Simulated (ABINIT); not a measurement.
**Hubbard response calculation of VCo (part 1 of 4)**

The run: hubbard response calculation of VCo (Pm-3m, 2 atoms in the cell). Method and program: Kohn-Sham DFT of a periodic cell, LDA, DFT+U, JTH PAW LDA v2.0, spin-polarised (ABINIT 10.8.3).

The structure derives from a Materials Project entry.

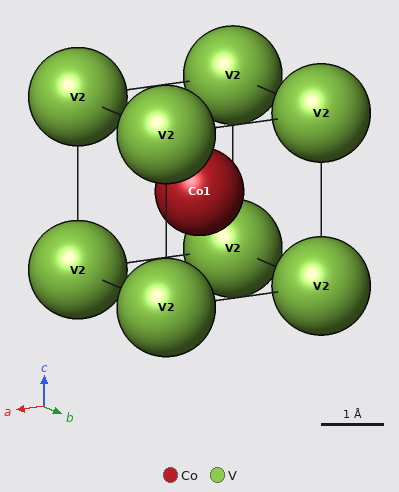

The structure as given in the input (spheres-only view of the cell of the calculation, seen at an oblique angle; atoms are numbered from 1 in the order of the input). An atom can appear more than once, as a periodic image.

The input:
```
# Datasets
ndtset 3

# Pseudopotentials
pp_dirpath "./"
pseudos "Co.LDA_PW-JTH.xml, V.LDA_PW-JTH.xml"

# Structure
structure "poscar:POSCAR"
natom 2

# Plane-wave basis
ecut 22.0
pawecutdg 44.0

# k points
kptopt 2
ngkpt 2 2 2
nshiftk 1
shiftk 0.0 0.0 0.0

# Exchange and correlation
ixc 7

# Bands and occupations
nband 20
occopt 7
tsmear 0.00367493

# Spin
nsppol 2
spinat
     0.0000000000     0.0000000000     2.0000000000
     0.0000000000     0.0000000000    -2.0000000000
nsym 1

# DFT+U
usepawu 1
lpawu 2 -1
upawu 4.0 0.0 eV
jpawu 0.0 0.0 eV
dmatpuopt 2

# SCF cycle
nstep 120
diemixmag 0.5
tolvrs 1.0e-9

# Output
prteig 0
prtebands 0
prtden 0
prtwf 0

# Linear response
irdwfk 1
macro_uj 4
pawujat 1
pawujv1 -0.1 eV
pawujv2 0.05 eV
pawujv3 0.1 eV
```

File POSCAR:
```
VCo
1.0
    2.8904277300      0.0000000000      0.0000000000
    0.0000000000      2.8904277300      0.0000000000
    0.0000000000      0.0000000000      2.8904277300
Co V
1 1
Direct
    0.5000000000      0.5000000000      0.5000000000  Co
    0.0000000000      0.0000000000      0.0000000000  V
```

File gs.abi:
```
# Pseudopotentials
pp_dirpath "./"
pseudos "Co.LDA_PW-JTH.xml, V.LDA_PW-JTH.xml"

# Structure
structure "poscar:POSCAR"
natom 2

# Plane-wave basis
ecut 22.0
pawecutdg 44.0

# k points
kptopt 2
ngkpt 2 2 2
nshiftk 1
shiftk 0.0 0.0 0.0

# Exchange and correlation
ixc 7

# Bands and occupations
nband 20
occopt 7
tsmear 0.00367493

# Spin
nsppol 2
spinat
     0.0000000000     0.0000000000     2.0000000000
     0.0000000000     0.0000000000    -2.0000000000
nsym 1

# DFT+U
usepawu 1
lpawu 2 -1
upawu 4.0 0.0 eV
jpawu 0.0 0.0 eV
dmatpuopt 2

# SCF cycle
nstep 120
diemixmag 0.5
tolvrs 1.0e-9

# Output
prteig 0
prtebands 0
prtden 0
```

Hardware: 1 thread of Arm Neoverse V1, 112 GiB of memory available, shared host.

Launch command:
```bash
abinit gs.abi > log 2>&1
ln -s gso_WFK runi_DS1_WFK
ln -s gso_WFK runi_DS2_WFK
ln -s gso_WFK runi_DS3_WFK
abinit run.abi > log 2>&1
lruj runo_DS1_LRUJ.nc runo_DS2_LRUJ.nc runo_DS3_LRUJ.nc > lruj.log 2>&1
```

Log:
```
.Version 10.8.3 of ABINIT
 DATASET    1 : space group P1 (#  1); Bravais aP (primitive triclinic)
================================================================================
 Values of the parameters that define the memory need for DATASET  1.
     intxc =       0    ionmov =       0      iscf =      17    lmnmax =      18
     lnmax =       6     mgfft =      24  mpssoang =       3    mqgrid =    3001
     natom =       2  nloc_mem =       2    nspden =       2   nspinor =       1
    nsppol =       2      nsym =       1    n1xccc =       1    ntypat =       2
    occopt =       7   xclevel =       1
       mpw =         420          nfft =       13824          nkpt =           8
 PAW method is used; the additional fine FFT grid is defined by:
   mgfftf=        36    nfftf =     46656
================================================================================
================================================================================

 DATASET    2 : space group P1 (#  1); Bravais aP (primitive triclinic)
================================================================================
 Values of the parameters that define the memory need for DATASET  2.
     intxc =       0    ionmov =       0      iscf =      17    lmnmax =      18
     lnmax =       6     mgfft =      24  mpssoang =       3    mqgrid =    3001
     natom =       2  nloc_mem =       2    nspden =       2   nspinor =       1
    nsppol =       2      nsym =       1    n1xccc =       1    ntypat =       2
    occopt =       7   xclevel =       1
       mpw =         420          nfft =       13824          nkpt =           8
 PAW method is used; the additional fine FFT grid is defined by:
   mgfftf=        36    nfftf =     46656
================================================================================
================================================================================

 DATASET    3 : space group P1 (#  1); Bravais aP (primitive triclinic)
================================================================================
 Values of the parameters that define the memory need for DATASET  3.
     intxc =       0    ionmov =       0      iscf =      17    lmnmax =      18
     lnmax =       6     mgfft =      24  mpssoang =       3    mqgrid =    3001
     natom =       2  nloc_mem =       2    nspden =       2   nspinor =       1
    nsppol =       2      nsym =       1    n1xccc =       1    ntypat =       2
    occopt =       7   xclevel =       1
       mpw =         420          nfft =       13824          nkpt =           8
 PAW method is used; the additional fine FFT grid is defined by:
   mgfftf=        36    nfftf =     46656
================================================================================
================================================================================

--------------------------------------------------------------------------------
------------- Echo of variables that govern the present computation ------------
--------------------------------------------------------------------------------
 -outvars: echo values of preprocessed input variables --------
            acell      1.0000000000E+00  1.0000000000E+00  1.0000000000E+00 Bohr
              amu      5.89332000E+01  5.09415000E+01
         atvshift1      -0.00367   -0.00367   -0.00367   -0.00367   -0.00367
                         0.00367    0.00367    0.00367    0.00367    0.00367
                         0.00000    0.00000    0.00000    0.00000    0.00000
                         0.00000    0.00000    0.00000    0.00000    0.00000
         atvshift2       0.00184    0.00184    0.00184    0.00184    0.00184
                        -0.00184   -0.00184   -0.00184   -0.00184   -0.00184
                         0.00000    0.00000    0.00000    0.00000    0.00000
                         0.00000    0.00000    0.00000    0.00000    0.00000
         atvshift3       0.00367    0.00367    0.00367    0.00367    0.00367
                        -0.00367   -0.00367   -0.00367   -0.00367   -0.00367
                         0.00000    0.00000    0.00000    0.00000    0.00000
                         0.00000    0.00000    0.00000    0.00000    0.00000
           diemix      4.50000000E-01
        diemixmag      5.00000000E-01
             ecut      2.20000000E+01 Hartree
           irdwfk           1
              ixc           7
           jdtset        1    2    3
           kptopt           2
         kptrlatt        2    0    0      0    2    0      0    0    2
          kptrlen      1.09242336E+01
            lpawu           2      -1
         macro_uj        4
            natom           2
            nband          20
        natvshift        5
           ndtset           3
            ngfft          24      24      24
          ngfftdg          36      36      36
             nkpt           8
           nspden           2
           nsppol           2
            nstep         120
             nsym           1
           ntypat           2
           occopt           7
        pawecutdg      4.40000000E+01 Hartree
           pawujv1    -3.6749322176E-03 Hartree
           pawujv2     1.8374661088E-03 Hartree
           pawujv3     3.6749322176E-03 Hartree
           prtden           0
        prtebands           0
           prteig           0
            prtwf           0
            rprim      5.4621167964E+00  0.0000000000E+00  0.0000000000E+00
                       0.0000000000E+00  5.4621167964E+00  0.0000000000E+00
                       0.0000000000E+00  0.0000000000E+00  5.4621167964E+00
          spgroup           1
           spinat      0.0000000000E+00  0.0000000000E+00  2.0000000000E+00
                       0.0000000000E+00  0.0000000000E+00 -2.0000000000E+00
           tolvrs      1.00000000E-09
           tsmear      3.67493000E-03 Hartree
            typat      1  2
            upawu      1.46997289E-01  0.00000000E+00 Hartree
          usepawu           1
           useylm           1
           xangst      1.4452138650E+00  1.4452138650E+00  1.4452138650E+00
                       0.0000000000E+00  0.0000000000E+00  0.0000000000E+00
            xcart      2.7310583982E+00  2.7310583982E+00  2.7310583982E+00
                       0.0000000000E+00  0.0000000000E+00  0.0000000000E+00
             xred      5.0000000000E-01  5.0000000000E-01  5.0000000000E-01
                       0.0000000000E+00  0.0000000000E+00  0.0000000000E+00
            znucl       27.00000   23.00000

================================================================================

 chkinp: Checking input parameters for consistency, jdtset=   1.

 chkinp: Checking input parameters for consistency, jdtset=   2.

 chkinp: Checking input parameters for consistency, jdtset=   3.

================================================================================
== DATASET  1 ==================================================================

--- !DatasetInfo
iteration_state: {dtset: 1, }
dimensions: {natom: 2, nkpt: 8, mband: 20, nsppol: 2, nspinor: 1, nspden: 2, mpw: 420, }
cutoff_energies: {ecut:  22.0, pawecutdg:  44.0, }
electrons: {nelect:   3.00000000E+01, charge:   0.00000000E+00, occopt:   7.00000000E+00, tsmear:   3.67493000E-03, }
meta: {optdriver: 0, ionmov: 0, optcell: 0, iscf: 17, paral_kgb: 0, }
...

 Exchange-correlation functional for the present dataset will be:
  LDA: Perdew-Wang 92 LSD fit to Ceperley-Alder data - ixc=7
  J.P.Perdew and Y.Wang, PRB 45, 13244 (1992)

 Real(R)+Recip(G) space primitive vectors, cartesian coordinates (Bohr,Bohr^-1):
 R(1)=  5.4621168  0.0000000  0.0000000  G(1)=  0.1830792  0.0000000  0.0000000
 R(2)=  0.0000000  5.4621168  0.0000000  G(2)=  0.0000000  0.1830792  0.0000000
 R(3)=  0.0000000  0.0000000  5.4621168  G(3)=  0.0000000  0.0000000  0.1830792
 Unit cell volume ucvol=  1.6296072E+02 bohr^3
 Angles (23,13,12)=  9.00000000E+01  9.00000000E+01  9.00000000E+01 degrees

 Coarse grid specifications (used for wave-functions):

 getcut: wavevector=  0.0000  0.0000  0.0000  ngfft=  24  24  24
         ecut(hartree)=     22.000   => boxcut(ratio)=   2.08101

 Fine grid specifications (used for densities):

 getcut: wavevector=  0.0000  0.0000  0.0000  ngfft=  36  36  36
         ecut(hartree)=     44.000   => boxcut(ratio)=   2.20724

 getcut : COMMENT -
  Note that boxcut > 2.2 ; recall that boxcut=Gcut(box)/Gcut(sphere) = 2
  is sufficient for exact treatment of convolution.
  Such a large boxcut is a waste : you could raise ecut
  e.g. ecut=   53.591115 Hartrees makes boxcut=2

--- Pseudopotential description ------------------------------------------------
- pspini: atom type   1  psp file is ./Co.LDA_PW-JTH.xml
 Pseudopotential format is: paw10
 basis_size (lnmax)=  6 (lmn_size= 18), orbitals=   0   0   1   1   2   2
 Spheres core radius: rc_sph= 2.10903434
 Shapefunction is SIN type: shapef(r)=[sin(pi*r/rshp)/(pi*r/rshp)]**2
 Radius for shape functions =  1.60384542
 Compensation charge density is not taken into account in XC energy/potential

- pspini: atom type   2  psp file is ./V.LDA_PW-JTH.xml
 Pseudopotential format is: paw10
 basis_size (lnmax)=  6 (lmn_size= 18), orbitals=   0   0   1   1   2   2
 Spheres core radius: rc_sph= 2.21062609
 Shapefunction is BESSEL type: shapef(r,l)=aa(1,l)*jl(q(1,l)*r)+aa(2,l)*jl(q(2,l)*r)
 Radius for shape functions =  2.01138968
 Compensation charge density is not taken into account in XC energy/potential

   1.08910825E+03                                ecore*ucvol(ha*bohr**3)
--------------------------------------------------------------------------------

-inwffil : will read wavefunctions from disk file runi_DS1_WFK

 ******************************************
 DFT+U Method used: FLL
 ******************************************

================================================================================

--- !BeginCycle
iteration_state: {dtset: 1, }
solver: {iscf: 17, nstep: 120, nline: 4, wfoptalg: 10, }
tolerances: {tolvrs: 1.00E-09, }
...

     iter   Etot(hartree)      deltaE(h)  residm     nres2   difmagsph maxmagsph
 ETOT  1  -218.52887580592    -2.185E+02 1.627E-05 2.360E-01 8.283E-01 8.283E-01
 ETOT  2  -218.52935642148    -4.806E-04 2.698E-05 2.395E-01 6.196E-02 8.288E-01
 ETOT  3  -218.52949374854    -1.373E-04 2.180E-04 4.099E-01 4.851E-02 8.446E-01
 ETOT  4  -218.52863893155     8.548E-04 1.595E-03 5.318E-01 4.075E-01 8.855E-01
 ETOT  5  -218.52867805843    -3.913E-05 3.393E-05 4.337E-01 2.512E-02 8.875E-01
 ETOT  6  -218.52861128273     6.678E-05 3.996E-05 3.184E-02 1.386E-01 8.650E-01
 ETOT  7  -218.52861947865    -8.196E-06 2.039E-05 3.807E-02 6.856E-02 8.783E-01
 ETOT  8  -218.52861032617     9.152E-06 2.585E-05 1.665E-03 4.996E-02 8.736E-01
 ETOT  9  -218.52861304765    -2.721E-06 2.187E-05 5.004E-03 1.168E-02 8.729E-01
 ETOT 10  -218.52861148564     1.562E-06 1.400E-05 1.171E-04 1.558E-02 8.764E-01
 ETOT 11  -218.52861157970    -9.406E-08 1.100E-05 2.910E-06 1.072E-03 8.763E-01
 ETOT 12  -218.52861159602    -1.632E-08 7.819E-06 1.755E-06 1.916E-04 8.764E-01
 ETOT 13  -218.52861159672    -6.933E-10 6.384E-06 1.230E-06 2.331E-04 8.763E-01
 ETOT 14  -218.52861159616     5.560E-10 4.931E-06 2.688E-08 2.553E-04 8.764E-01
 ETOT 15  -218.52861159624    -7.751E-11 5.378E-06 6.867E-09 7.694E-05 8.764E-01
 ETOT 16  -218.52861159623     1.026E-11 4.069E-06 4.597E-09 2.159E-05 8.764E-01
 ETOT 17  -218.52861159623     7.390E-13 4.628E-06 8.292E-11 1.781E-05 8.764E-01

 At SCF step   17       nres2   =  8.29E-11 < tolvrs=  1.00E-09 =>converged.

 Cartesian components of stress tensor (hartree/bohr^3)
  sigma(1 1)=  3.83387112E-04  sigma(3 2)=  7.36298476E-11
  sigma(2 2)=  1.75991869E-04  sigma(3 1)= -2.11357608E-12
  sigma(3 3)=  3.83386881E-04  sigma(2 1)= -1.27563476E-10

--- !ResultsGS
iteration_state: {dtset: 1, }
comment   : Summary of ground state results
lattice_vectors:
- [  5.4621168,   0.0000000,   0.0000000, ]
- [  0.0000000,   5.4621168,   0.0000000, ]
- [  0.0000000,   0.0000000,   5.4621168, ]
lattice_lengths: [   5.46212,    5.46212,    5.46212, ]
lattice_angles: [ 90.000,  90.000,  90.000, ] # degrees, (23, 13, 12)
lattice_volume:   1.6296072E+02
convergence: {deltae:  7.390E-13, res2:  8.292E-11, residm:  4.628E-06, diffor: null, }
etotal    :  -2.18528612E+02
entropy   :   0.00000000E+00
fermie    :   4.70398857E-01
cartesian_stress_tensor: # hartree/bohr^3
- [  3.83387112E-04,  -1.27563476E-10,  -2.11357608E-12, ]
- [ -1.27563476E-10,   1.75991869E-04,   7.36298476E-11, ]
- [ -2.11357608E-12,   7.36298476E-11,   3.83386881E-04, ]
pressure_GPa:  -9.2457E+00
xred      :
- [  5.0000E-01,   5.0000E-01,   5.0000E-01, Co]
- [  0.0000E+00,   0.0000E+00,   0.0000E+00,  V]
cartesian_forces: # hartree/bohr
- [ -3.42664913E-09,  -5.20543024E-10,   2.78473979E-09, ]
- [  3.42664913E-09,   5.20543024E-10,  -2.78473979E-09, ]
force_length_stats: {min:   4.44608424E-09, max:   4.44608424E-09, mean:   4.44608424E-09, }
...

 Integrated electronic and magnetization densities in atomic spheres:
 ------------------------------------------------------------------------------------------------------------
 Radius=ratsph(iatom), smearing ratsm=  0.0000. Diff(up-dn)=approximate z local magnetic moment.
    Atom    Radius    up_density   dn_density  Total(up+dn)  Diff(up-dn)
    1 Co   2.10903     8.144024     7.564815     15.708839     0.579209
    2  V   2.21063     5.210491     6.086865     11.297357    -0.876374
 ------------------------------------------------------------------------------------------------------------
  Sum:                13.354516    13.651680     27.006196    -0.297165
 Total magnetization (from the atomic spheres):               -0.297165
 Total magnetization (exact up - dn):                         -0.531462

 ---------- DFT+U DATA ---------------------------------------------------

 ====== For Atom     1, occupations for correlated orbitals. lpawu =   2

 Atom   1. Occ. for lpawu and for spin  1 =   3.88074
 Atom   1. Occ. for lpawu and for spin  2 =   3.24905
 => On atom   1,  local Mag. for lpawu is       -0.631685

 == Occupation matrix for correlated orbitals:
```

Timing: the ABINIT run behind this (2 atoms in its input) took 44 s of wall time on one thread of Arm Neoverse V1. The machine was shared, so the time is rough.
